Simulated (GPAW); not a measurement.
```
Ni Al
1.0
     3.99420    0.00000    0.00000
    -1.99710    3.45907    0.00000
     0.00000    0.00000    4.88086
Ni Al
2 3
Cartesian
  1.9971 1.1530 4.1655
  0.0000 2.3061 0.7154
  1.9971 1.1530 1.7177
  0.0000 2.3061 3.1632
  0.0000 0.0000 0.0000
```

Space group P-3m1; a structure from a database of computed crystals, not necessarily the ambient phase; spin-polarised.

Computed with Kohn-Sham DFT of a periodic cell, PBEsol, PAW data sets made by gpaw-setup for the functional (GPAW).

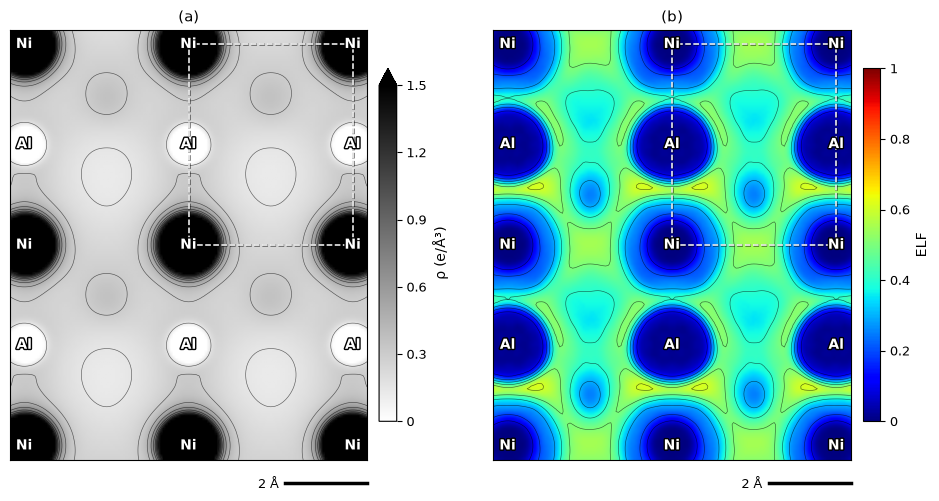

Al$_{3}$Ni$_{2}$. (a) valence electron density; (b) electron localisation function on the (100) plane of the conventional cell.

The density is the valence pseudo-density of a PAW calculation; it isn't the true density close to the nuclei.

> Interpret the plot.

Atoms in the plane: Ni and Al. Al–Ni (2.43 Å): ρ is about 0.33 e/Å³ halfway; the ELF is about 0.40 at the midpoint. Between the atoms the lowest density in this plane is 0.12 e/Å³.

Cost: the PBEsol single point behind this (5 atoms in its input) took 3 min of wall time on one thread of Arm Neoverse V2. The host was shared, so the time is rough.
